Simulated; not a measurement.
SiO2 (Stishovite), computed twice by G0W0.

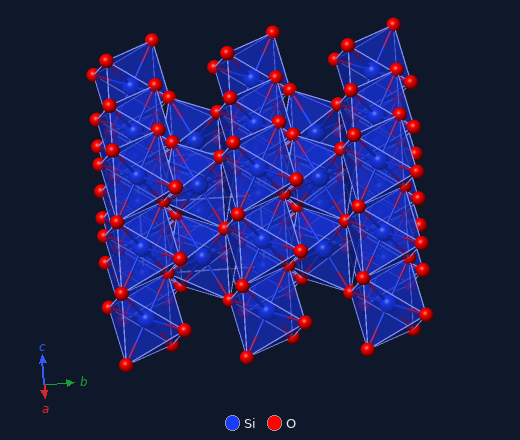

The structure (silicon blue, oxygen red). 2×2×2 cells are drawn. Some periodic images of atoms are drawn too.

It takes space group P4_2/mnm (No. 136, tetragonal). Conventional cell: a = 4.177 Å, b = 4.177 Å, c = 2.665 Å, α = 90.00°, β = 90.00°, γ = 90.00°. Si has 6 O at 1.76 to 1.81 Å nearest. O has 3 Si at 1.76 to 1.81 Å nearest. Farther neighbours and most contacts between anions are not listed.

```cif
data_structure
_symmetry_space_group_name_H-M 'P 1'
_symmetry_Int_Tables_number 1
_cell_length_a 4.1773
_cell_length_b 4.1773
_cell_length_c 2.6652
_cell_angle_alpha 90.000
_cell_angle_beta 90.000
_cell_angle_gamma 90.000
_cell_volume 46.51
loop_
_atom_site_label
_atom_site_type_symbol
_atom_site_fract_x
_atom_site_fract_y
_atom_site_fract_z
_atom_site_occupancy
Si1 Si 0.00000 0.00000 0.00000 1
Si2 Si 0.50000 0.50000 0.50000 1
O3 O 0.30590 0.30590 0.00000 1
O4 O 0.19410 0.80590 0.50000 1
O5 O 0.69410 0.69410 0.00000 1
O6 O 0.80590 0.19410 0.50000 1
```

The cell and positions come from the Crystallography Open Database and are kept as given unless a step says otherwise.

The first (start PBE, 4×4×6 mesh, 105 empty bands, screening to 100 eV, PAW set soft_1 files; 1 × NVIDIA H100 80GB HBM3 (shared by 6 runs) with 2 threads of AMD EPYC 7R13 (Zen 3), shared host) gave, on its mesh: starting gap 5.64 eV, G0W0 gap 8.35 eV, RPA ε∞ (mean) 3.32, 13 s.

The second changes mesh from 4×4×6 to 6×6×10. What does it give?

It gave: starting gap 5.64 eV, G0W0 gap 8.35 eV, RPA ε∞ (mean) 3.31, 1.7 min. The G0W0 gap moves by −0.01 eV, +0.0001 eV from the start and −0.01 eV from the correction. Σc changes by −0.01 eV at the valence top and +0.03 eV at the conduction bottom, and Σx − Vxc between them by −0.04 eV.

Limits: not at the basis limit; coarse k mesh.

[Paths, hosts, dates, memory and timing lines, banners, echoed tables and standing remarks are left out of the program output.]

[Logs are printed without paths, hosts, clocks, repeated set-up lines and the standing remarks that a program may print on its own settings, such as how far it seeks lower states.]

[Runs of the session that timed out or met a known fault of the program may be left out.]

[Cells called generated may have been cut or substituted from an entry of the Crystallography Open Database or the Materials Project.]

[Hosts, paths, dates, database ids (printed as entryN), source tags and the programs' standing remarks are cut or masked in the printed files.]
